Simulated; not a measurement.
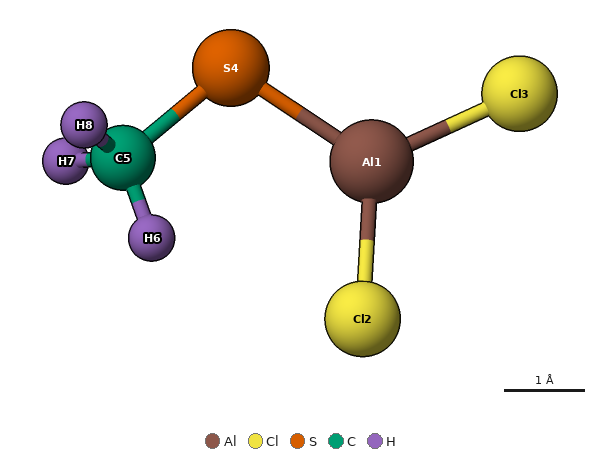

**Figure 1.** The input geometry (ball-and-stick view, seen at a tilt; atoms are numbered from 1 in the order of the input). Sticks mark near contacts.

## Single-point calculation, with input and output: CH$_{3}$AlCl$_{2}$S

CH$_{3}$AlCl$_{2}$S (AlCl2(SMe)), computed with RKS B2PLYP (frozen core)/def2-TZVP.

The geometry comes from this level: r2SCAN-D4/def2-SVP.

**The input**
```yaml
crystal:
  periodic: [false, false, false]
  atoms:
    - {symbol: Al, position_ang: [0.285681, 1.491721, -0.729081]}
    - {symbol: Cl, position_ang: [2.266362, 1.160017, -0.117153]}
    - {symbol: Cl, position_ang: [-0.200884, 3.250976, -1.747653]}
    - {symbol: S, position_ang: [-1.264491, 0.045270, -0.337132]}
    - {symbol: C, position_ang: [-0.390919, -1.281831, 0.593363]}
    - {symbol: H, position_ang: [0.692743, -1.111439, 0.639937]}
    - {symbol: H, position_ang: [-0.588841, -2.235299, 0.085599]}
    - {symbol: H, position_ang: [-0.799670, -1.319415, 1.612120]}
basis:
  gaussian: {orbitals: def2-TZVP, initial_orbitals: start.molden}
hamiltonian: {xc: {name: B2PLYP}}
scf: {omitted_lower_state_checks: [starts]}
```

Run on 2 CPU threads, shared host.

Command:
```bash
dft run in.yaml --threads 2 --pin off --events-out ev --progress --plain --max-ram 32768MiB --backend cpu
```

**Output**
```
Functional definition: B2PLYP
  name "B2PLYP"
  cite "Grimme, J. Chem. Phys. 124, 034108 (2006) doi:10.1063/1.2148954"
  cite "Becke, Phys. Rev. A 38, 3098 (1988) doi:10.1103/PhysRevA.38.3098"
  cite "Lee, Yang & Parr, Phys. Rev. B 37, 785 (1988) doi:10.1103/PhysRevB.37.785"
  parameter a = 0.53
  parameter c = 0.27
  exchange = (1 - a)*b88_x + a*exact_x
  correlation = (1 - c)*lyp_c + c*(mp2_os + mp2_ss)
these checks for a lower state are left out or cut short: starts
1220 factors; integrals over basis functions are off by at most 1.4e-3 eV
mean field evaluation 1: about -43548.3657 eV, gradient 1.4e1 eV
mean field evaluation 2: about -43548.4743 eV, gradient 1.9e-1 eV
mean field evaluation 4: about -43548.6715 eV, gradient 2.3e-3 eV
mean field evaluation 8: about -43548.6716 eV, gradient 2.9e-6 eV
mean field -43548.67155096 eV, -1600.3841611480 hartree, gradient 2.8e-6 eV, S^2 0.000000; 0 other end points of the search recorded, 0 dependent functions left out
21 core orbitals not correlated: weight in the atoms' cores, before any rotation towards them, 1.000 or more for the frozen orbitals, at most 0.000 for the correlated occupied ones
reference -43548.67173181 eV, -1600.3841677943 hartree; 15, 15 occupied and 161, 161 virtual orbitals, 1220 factors
second order -25.86946819 eV of doubles, -0.00000000 eV of singles
Total energy: -43555.65648823 eV, -1600.6408528579 hartree
Checks for a lower state left out: starts
```

**Key numbers**

```csv
quantity,value
outcome,converged
total energy,−43555.6565 eV
mean-field energy,−43548.6717 eV
SCF solution under orbital rotations,stable
wall time,6 s (CPU time 11 s)
peak memory,0.46 GiB
```
